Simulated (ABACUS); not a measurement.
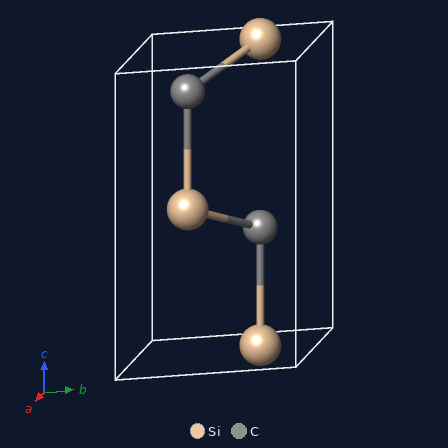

System: SiC, space group P6_3mc (No. 186). The picture shows the conventional cell.

The given structure:
```xyz
4
Lattice="3.0760 0.0000 0.0000 -1.5380 2.6639 0.0000 0.0000 0.0000 5.0480" Properties=species:S:1:pos:R:3 pbc="T T T"
Si    1.5380    0.8880    2.5240
Si    0.0000    1.7759    0.0000
C     1.5380    0.8880    4.4675
C     0.0000    1.7759    1.9435
```

Method: DFT in plane waves or numerical atomic orbitals with pseudopotentials, no spin polarisation; energies at scaled volumes of the given cell, shape and fractions fixed, counted from the fit's minimum, third-order Birch-Murnaghan fit (ABACUS 3.10.1). Level: r2SCAN.

k mesh 6×6×3; occupations Fermi–Dirac; smearing width 0.05 eV; potentials SG15 ONCV 1.2 PBE; wave cutoff 1293 eV; density cutoff 5170 eV; program settings basis pw.

Predict the energy and pressure against volume. The volume takes the values 9.72, 10.13, 10.55, 10.96 Å³/atom.

A third-order Birch–Murnaghan fit gives V0 = 10.41 Å³/atom, B0 = 218 GPa and B′ = 4.7. The energy is 35.43 meV/atom at volume 9.72 Å³/atom and 17.91 meV/atom at 10.96 Å³/atom; the lowest computed point is at volume 10.55 Å³/atom (1.19 meV/atom), and no other minimum shows. The pressure falls from 17.34 GPa at volume 9.72 Å³/atom to −10.14 GPa at 10.96 Å³/atom, and changes sign near 10.42 Å³/atom.

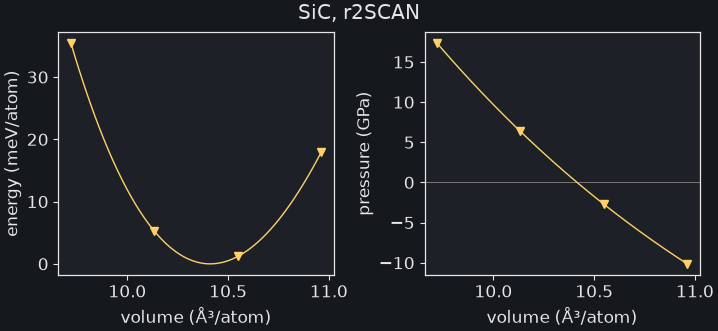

Keep in mind: shape and atomic fractions are frozen while scaling, which makes layered, chain and framework solids too stiff.

Cost: 5 timed runs behind this (r2SCAN equation of state; inputs of 4 atoms) needed 9.8 to 53 s of wall time each (median 13 s), on 4 MPI ranks of Intel Xeon 6975P-C (Granite Rapids). Launch command: `OMP_NUM_THREADS=1 mpirun -np 4 abacus > log`. The hosts were shared, so the times are rough.
